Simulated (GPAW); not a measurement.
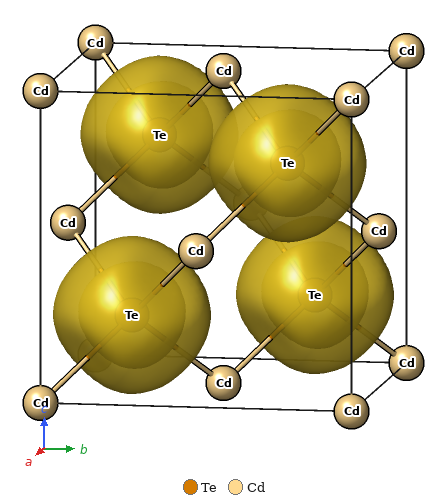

The picture shows: CdTe. Isosurface of the ELF at 0.55 (yellow), seen slightly off an axis. Only the valence region is drawn (cores and ρ < 0.01 e/Å³ removed). Sticks mark near contacts.

Space group F-43m; computed pressure about 3 GPa in this cell.

All numbers below come from GPAW 26.7.0, Kohn-Sham DFT of a periodic cell, TPSS, GPAW PAW data sets (gpaw-data 1.2.1), other valence.

In a PAW calculation such maps are meaningful between the atoms, not at the nuclei.

```yaml
crystal:
  lattice:
    - [6.41000, 0.00000, 0.00000]
    - [0.00000, 0.00000, -6.41000]
    - [0.00000, 6.41000, 0.00000]
  atoms:
    - { symbol: Te, position: [0.25000, 0.75000, 0.25000] }
    - { symbol: Te, position: [0.75000, 0.75000, 0.75000] }
    - { symbol: Te, position: [0.75000, 0.25000, 0.25000] }
    - { symbol: Te, position: [0.25000, 0.25000, 0.75000] }
    - { symbol: Cd, position: [0.50000, 0.50000, 0.00000] }
    - { symbol: Cd, position: [0.00000, 0.50000, 0.50000] }
    - { symbol: Cd, position: [0.00000, 0.00000, 0.00000] }
    - { symbol: Cd, position: [0.50000, 0.00000, 0.50000] }
```

**Describe the localisation domains.**

The ELF exceeds this value in four regions wrapped around Te (the valence shell of each), counted in one cell of 8 atoms. Any copies at cell faces, edges or corners count once. Profiles from the grid: Cd–Te (2.78 Å): the ELF is about 0.50 at the midpoint.

**Does the calculation give a band gap?**

It is gapped, with a Kohn–Sham gap of 1.1 eV on the k-point mesh (the band edges may lie off the mesh, which would make the gap smaller).

Timing: the GPAW run behind this (2 atoms in its input) took 24 s on one thread of Intel Xeon Platinum 8581C (Emerald Rapids). The host was shared with other jobs.
